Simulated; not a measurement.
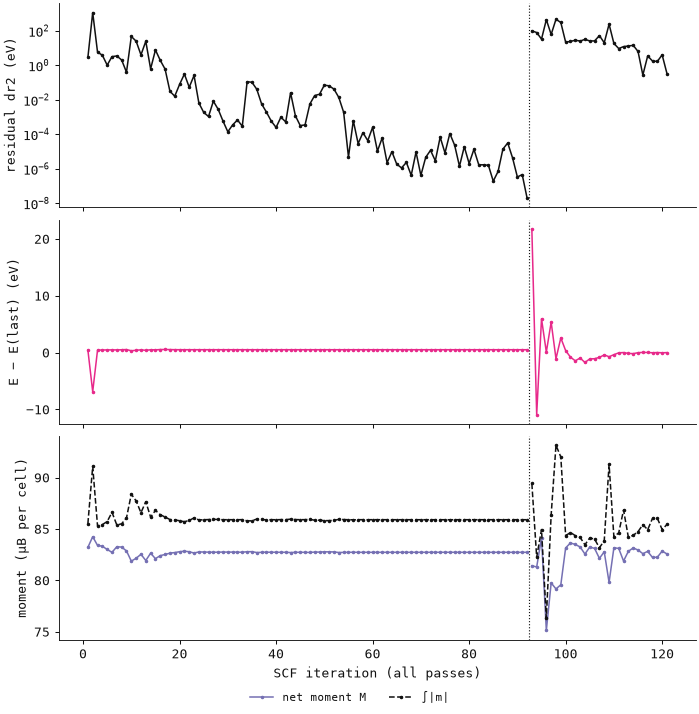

The plot shows the SCF iterations of a calculation: density residual dr2, Harris–Foulkes energy less its last value, magnetic moments. Each stretch between dotted lines is the SCF of one geometry step of a relaxation. The run starts from the density of an earlier run. dr2 is the charge part; the magnetisation has a residual of its own.

Eu12TmGa11 (defect cell, 24 atoms in the cell); DFT PBEsol, scalar-relativistic, plane waves, PAW; cutoff 420 eV, 3×3×3 k-mesh, Gaussian smearing of 0.05 eV, collinear spins.

### Did the calculation converge?

It did not finish: the time limit cut it off after 121 iterations in all. There are 2 passes, of 92 and 29 iterations. In pass 2, the residual comes down slowly and unevenly, and has reached only 0.3 when the run stops.

### How do the moments develop?

The net moment doesn't settle. Over the last points it still swings between 82.2 and 82.8 μB per cell.

Run time: the PBEsol relaxation behind this (24 atoms in its input) was stopped at its time limit after 22 min of wall time on 8 threads of Arm Neoverse V1, with a peak memory of 7.6 GiB. The host was shared, and the program was a development build.
